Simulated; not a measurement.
# Which band structure is which?

WSeS and WTeSe in single layers of one structure, both calculated with the PBE functional. They differ in one element alone, S and Te, which stand in one column of the periodic table. Each panel has its zero at its own valence-band top.

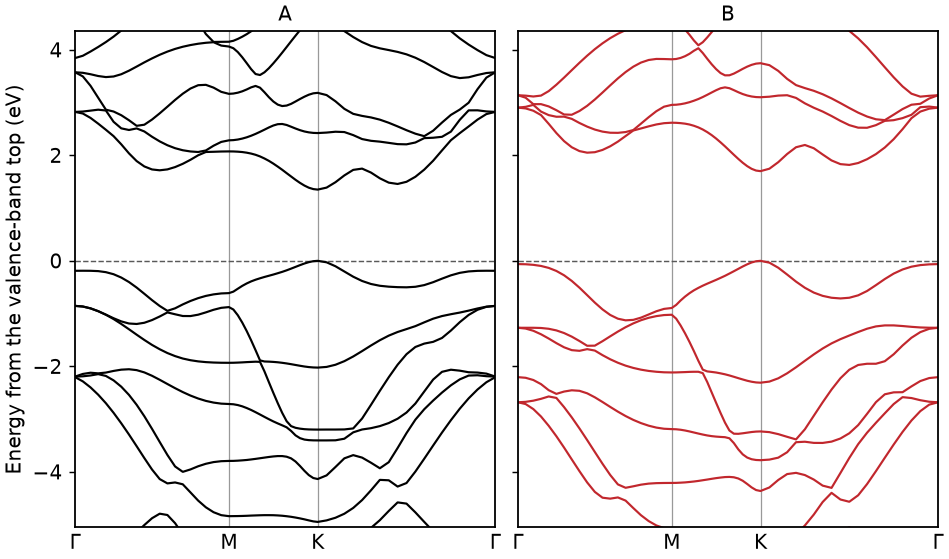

**Which panel shows which compound? The gap falls down the column in these runs.**

A is WTeSe and B is WSeS.

| compound | a (Å) | gap on the path (eV) | kind | valence top | conduction bottom |
| --- | --- | --- | --- | --- | --- |
| WSeS | 3.25 | 1.70 | direct | K | K |
| WTeSe | 3.44 | 1.35 | direct | K | K |

Both gaps are direct on this path. Spin–orbit coupling is left out, which matters most for the heaviest of them.

Wall times of the underlying runs (SCF and bands, PBE, 3 atoms, k-mesh 9×9×1, cutoff 420 eV), on shared hosts:

| formula | hardware | wall time |
| --- | --- | --- |
| WSeS | 4 threads of Intel Xeon Platinum 8375C at 2.90GHz (Ice Lake) | 7.5 s |
| TeWSe | 4 threads of AMD EPYC 9R14 (Zen 4) | 5.7 s |
